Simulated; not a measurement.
## Single-point calculation, with input and output: AlSiH₄S (charge −1)

The run: single-point calculation of AlSiH₄S, charge −1. Method and program: RKS PBE0-D4/def2-TZVPPD.

The geometry comes from this level: PBE0-D4/def2-TZVPD.

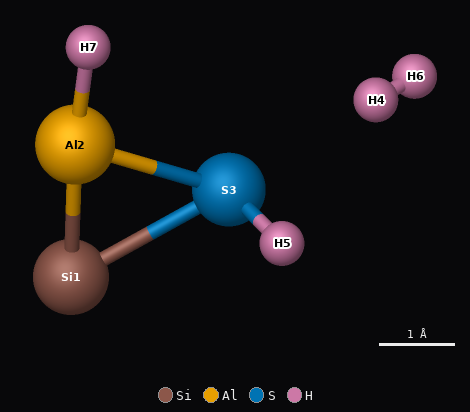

*The structure as given in the input (ball-and-stick view, seen at a tilt; atoms are numbered from 1 in the order of the input). Sticks mark near contacts.*

### Input file
```yaml
crystal:
  periodic: [false, false, false]
  atoms:
    - {symbol: Si, position_ang: [1.173891, -2.075945, -1.051919]}
    - {symbol: Al, position_ang: [1.804534, -1.068188, 0.890475]}
    - {symbol: S, position_ang: [0.148794, 0.049591, -0.464792]}
    - {symbol: H, position_ang: [-2.610942, 0.996977, -0.245129]}
    - {symbol: H, position_ang: [0.823080, 1.006861, -1.148657]}
    - {symbol: H, position_ang: [-3.310582, 1.263146, -0.181782]}
    - {symbol: H, position_ang: [2.119251, -0.268076, 2.258663]}
basis:
  gaussian: {orbitals: "def2-TZVPPD.json"}
total_charge: -1
hamiltonian: {xc: pbe0, dispersion: d4}
output: {orbitals: {seedname: orbitals}}
```

Machine: 2 threads of AMD EPYC, 15 GiB of memory available, shared host.

Launched with:
```bash
dft run in.yaml --threads 2 --pin off --events-out ev --progress --plain --max-ram 4352MiB
```

### Output
```
Functional definition: PBE0
  name "PBE0"
  cite "Adamo & Barone, J. Chem. Phys. 110, 6158 (1999) doi:10.1063/1.478522"
  cite "Perdew, Burke & Ernzerhof, Phys. Rev. Lett. 77, 3865 (1996) doi:10.1103/PhysRevLett.77.3865"
  parent pbe
  parameter a = 0.25
  parameter kappa = 0.804
  parameter beta = 0.06672455060314922
  exchange = (1 - a)*pbe_x(kappa = kappa, mu = beta*pi^2/3) + a*exact_x
  correlation = pbe_c(beta = beta)
1225 factors; their error is unknown
mean field evaluation 1: about -25363.7838 eV, gradient 1.8e1 eV
mean field evaluation 2: about -25361.9742 eV, gradient 2.8e1 eV
mean field evaluation 4: about -25365.0810 eV, gradient 3.1e0 eV
mean field evaluation 8: about -25365.1196 eV, gradient 5.3e-2 eV
mean field evaluation 16: about -25365.1840 eV, gradient 9.5e-5 eV
mean field -25365.18403105 eV, -932.1533200020 hartree, gradient 5.2e-5 eV, S^2 0.000000; 0 other end points of the search recorded, 0 dependent functions left out
reference -25365.18407970 eV, -932.1533217898 hartree; 24, 24 occupied and 191, 191 virtual orbitals, 1225 factors
Total energy: -25365.34188512 eV, -932.1591210321 hartree
```

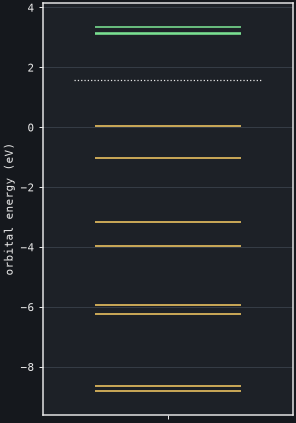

*Orbital energies near the frontier; the dotted line parts filled from empty levels, and levels within 0.02 eV of each other stand side by side.*

Highest filled 0.03 eV, lowest empty 3.10 eV, 3.07 eV apart.

### Summary

- outcome: converged
- total energy: −25365.3419 eV
- mean-field energy: −25365.1841 eV
- dispersion energy: −0.1578 eV
- SCF solution under orbital rotations: stable
- HOMO: 0.03 eV
- LUMO: 3.10 eV
- wall time: 3.3 s (CPU time 6.2 s)
- peak memory: 0.49 GiB

### Remarks

The highest filled orbital lies above zero: either the extra electron isn't bound at this level, or the self-interaction error of the functional lifts the level.
